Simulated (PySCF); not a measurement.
# C₄H₁₂O₂Si: NMR shifts

What NMR shifts should C₄H₁₂O₂Si (`CO[Si](C)(C)OC`) show?

Computed with PySCF 2.14.0, with density-fitted response routines of our own, on a single molecule in the gas phase. Atoms are numbered from 0 throughout.

**What was measured.**

T. M. Alam, M. Henry, Phys. Chem. Chem. Phys. (a906445a), supplement reports: ²⁹Si shift of Si2 in neat against TMS (internal) (neat liquid) -1.98 ppm.

The runs below are set against these values where they give the same quantity.

## Step 1: The starting structure

19 atoms, charge 0, multiplicity 1; geometry from: GFN2-xTB.

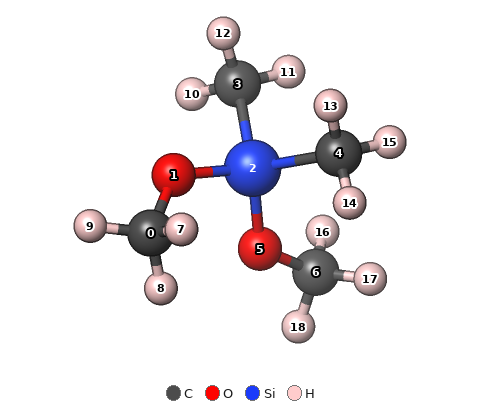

The starting geometry (carbon dark grey, oxygen red, silicon blue, hydrogen pink), atoms numbered.

## Step 2: Shielding tensors: PBE0/pcSseg-1

What the job is given:

```
{"job": {"kind": "nmr", "xc": "PBE0", "basis": "pcSseg-1"}, "charge": 0, "multiplicity": 1}
C      2.553852     0.665543    -0.480904
O      1.540109    -0.256347    -0.769520
Si     0.048818    -0.333998    -0.131271
C     -0.831743    -1.650201    -1.174313
C      0.042521    -0.814837     1.718719
O     -0.567859     1.172214    -0.328499
C     -1.837883     1.654601    -0.000645
H      2.994169     0.453683     0.496683
H      2.164118     1.684555    -0.481261
H      3.320526     0.567980    -1.250375
H     -0.913827    -1.341213    -2.211423
H     -1.835411    -1.831268    -0.802194
H     -0.300251    -2.594469    -1.153729
H      0.601471    -1.729477     1.891873
H      0.493143    -0.037320     2.331500
H     -0.964498    -0.978205     2.091976
H     -2.619557     1.042725    -0.456352
H     -1.983289     1.660873     1.082453
H     -1.914216     2.674413    -0.380179
```

With the program's defaults for keys left out, this is: GIAO PBE0/pcSseg-1 NMR shielding, non-relativistic, gas phase.

Standard output:

```text
coarse grid: 15584 points
cycle   1  E = -598.9235610941  dE =  6.431e-01  |g| = 9.334e-01  |ddm| = 3.689e+00
cycle   2  E = -598.7588826076  dE =  1.647e-01  |g| = 1.336e+00  |ddm| = 1.844e+00
cycle   3  E = -599.0851792096  dE = -3.263e-01  |g| = 1.323e-01  |ddm| = 1.236e+00
cycle   4  E = -599.0885680978  dE = -3.389e-03  |g| = 3.855e-02  |ddm| = 1.174e-01
cycle   5  E = -599.0889252399  dE = -3.571e-04  |g| = 4.670e-03  |ddm| = 2.994e-02
cycle   6  E = -599.0889289428  dE = -3.703e-06  |g| = 1.787e-03  |ddm| = 3.914e-03
final grid: 143640 points
cycle   7  E = -599.1503769431  dE = -2.641e-05  |g| = 1.325e-02  |ddm| = 2.292e-02
cycle   8  E = -599.1503443356  dE =  3.261e-05  |g| = 1.892e-02  |ddm| = 1.966e-02
cycle   9  E = -599.1504103334  dE = -6.600e-05  |g| = 1.577e-03  |ddm| = 1.263e-02
cycle  10  E = -599.1504108633  dE = -5.299e-07  |g| = 1.252e-04  |ddm| = 1.372e-03
cycle  11  E = -599.1504108660  dE = -2.722e-09  |g| = 6.608e-05  |ddm| = 1.677e-04
cycle  12  E = -599.1504108668  dE = -7.383e-10  |g| = 2.609e-05  |ddm| = 7.039e-05
converged SCF energy = -599.1504108668

GIAO shielding tensors (ppm)
atom      isotropic    diamagn.    paramagn.     s11        s22        s33       span
  0 C      135.172     243.303    -108.131    108.203    112.135    185.177     76.974
  1 O      306.212     399.409     -93.197    243.857    329.008    345.771    101.914
  2 Si     358.476     883.032    -524.556    332.787    366.058    376.582     43.795
  3 C      188.682     257.511     -68.829    180.581    185.592    199.871     19.290
  4 C      190.441     258.718     -68.277    183.130    189.367    198.824     15.694
  5 O      309.501     402.099     -92.597    250.199    321.590    356.715    106.516
  6 C      134.915     242.994    -108.079    108.795    111.251    184.700     75.905
  7 H       28.055      29.648      -1.593     23.358     26.097     34.709     11.352
  8 H       27.746      30.213      -2.466     22.760     26.500     33.979     11.218
  9 H       27.878      28.056      -0.178     23.274     25.463     34.897     11.624
 10 H       31.745      32.175      -0.430     27.481     28.788     38.966     11.485
 11 H       31.983      32.576      -0.593     27.867     29.867     38.213     10.346
 12 H       31.701      31.878      -0.177     27.654     29.221     38.228     10.574
 13 H       31.805      32.286      -0.481     27.829     28.925     38.662     10.833
 14 H       31.663      33.373      -1.710     27.515     29.050     38.424     10.909
 15 H       31.750      33.048      -1.298     27.825     29.598     37.827     10.002
 16 H       28.081      29.854      -1.773     23.466     26.320     34.457     10.991
 17 H       28.054      30.075      -2.022     23.407     26.371     34.383     10.976
 18 H       27.761      28.316      -0.555     23.272     25.373     34.638     11.367
```

Run time: 22 s. Hardware: 1 thread, shared host.

The references, computed at this level on geometries of the same kind, shield at (ppm): ¹H TMS 31.72, ¹³C TMS 186.9, ²⁹Si TMS 349.2, ¹⁷O H2O 336.1. Their shielding less the atom's gives the shift. The references are single molecules in the gas phase, so shifts against H2O, NH3, PH3, H3PO4 or CFCl3 are not on the usual liquid scales and can be off by tens of ppm. Atoms listed in one row are averaged.

| atoms | environment | σ (ppm) | δ (ppm) | δ scaled to CDCl3 | measured |
| --- | --- | --- | --- | --- | --- |
| C0, C6 | methyl carbon bonded to O | 135.0 | 51.9 | 48.7 | – |
| C3, C4 | methyl carbon bonded to Si | 189.6 | -2.6 | -4.5 | – |
| H7, H8, H9, H16, H17, H18 | hydrogen on a methyl carbon bonded to O | 27.93 | 3.79 | 3.68 | – |
| H10, H11, H12, H13, H14, H15 | hydrogen on a methyl carbon bonded to Si | 31.77 | -0.06 | 0.05 | – |
| O1, O5 | oxygen bonded to C, Si | 307.9 | 28.2 | – | – |
| Si2 | silicon bonded to 2 C, 2 O | 358.5 | -9.3 | – | -2.0 |

The scaled column applies a straight-line fit of computed shieldings to shifts measured in CDCl3 (root-mean-square error 0.16 ppm for H, 1.9 ppm for C).

Measured data from: liquid, neat; T. M. Alam, M. Henry, Phys. Chem. Chem. Phys. (a906445a), supplement, against TMS (internal).

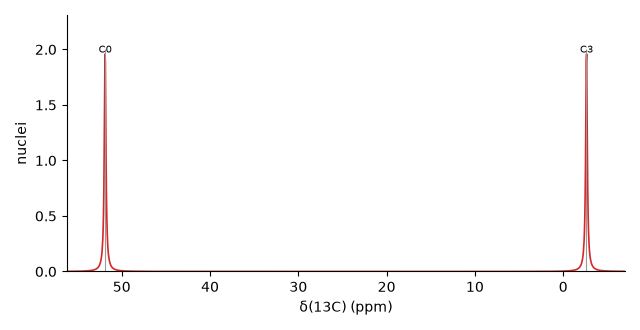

¹³C lines at the computed shifts, without couplings. Lines are broadened to a width of 0.22 ppm (Lorentzian).

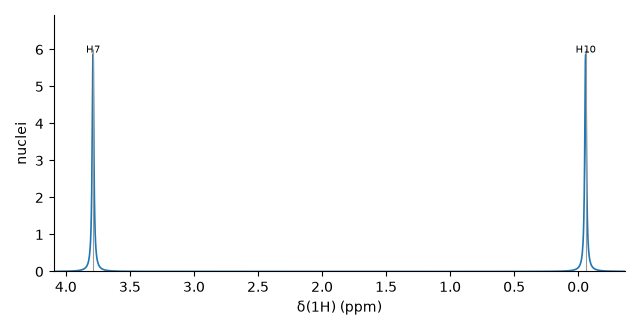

¹H lines at the computed shifts, without couplings. Lines are broadened to a width of 0.02 ppm (Lorentzian).

Charges from the same density, by scheme (e):

| atoms | Mulliken | IAO | Hirshfeld | ESP fit |
| --- | --- | --- | --- | --- |
| C0, C6 | -0.01 | -0.19 | -0.03 | -0.18 |
| O1, O5 | -0.64 | -0.64 | -0.23 | -0.45 |
| Si2 | 1.20 | 1.45 | 0.49 | 1.15 |
| C3, C4 | -0.66 | -0.76 | -0.22 | -0.73 |

Hirshfeld charges:

C0 -0.03; O1 -0.23; Si2 0.49; C3 -0.22; C4 -0.23; O5 -0.23; C6 -0.03; H7 0.04; H8 0.04; H9 0.05; H10 0.04; H11 0.04; H12 0.04; H13 0.04; H14 0.04; H15 0.04; H16 0.04; H17 0.04; H18 0.05

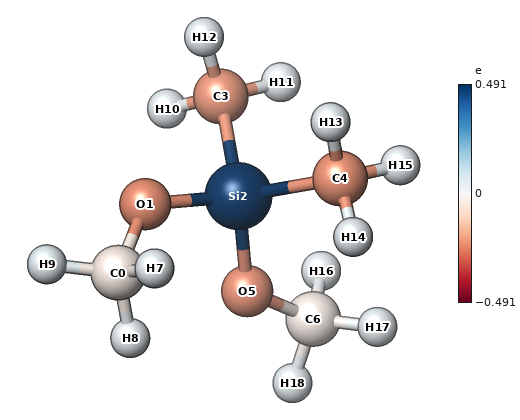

Hirshfeld charges, as colours on the atoms.

Mayer bond orders: C0–O1 0.90, O1–Si2 1.02, Si2–C3 0.93, Si2–C4 0.91, Si2–O5 0.95, O5–C6 0.91.

## Step 3: Outcome

| quantity | value |
| --- | --- |
| ¹³C shifts against TMS (PBE0/pcSseg-1, means over atoms taken as alike) | 51.9, -2.6 ppm |
| ¹H shifts against TMS (PBE0/pcSseg-1, means over atoms taken as alike) | 3.79, -0.06 ppm |
| ¹⁷O shifts against H2O (PBE0/pcSseg-1, means over atoms taken as alike) | 28.2 ppm |
| ²⁹Si shifts against TMS (PBE0/pcSseg-1) | -9.3 ppm |
| measured, and computed on the same scale | Si2 δ -2.0, -9.3 ppm |

In words: H7, H8, H9, H16, H17, H18 (mean) (hydrogen on a methyl carbon bonded to O) lies farthest downfield among hydrogen, at 3.79 ppm; its carbon carries O, an electronegative neighbour. At PBE0/pcSseg-1: Shielding is most anisotropic at O1, O5 (span 104 ppm, paramagnetic term -93 ppm). The one measured ²⁹Si shift is missed by -7.3 ppm (computed less measured, unscaled). Vibration, temperature and solvent are missing from the calculation, and it holds one conformer, so part of the miss against the measured shifts is not the functional's.
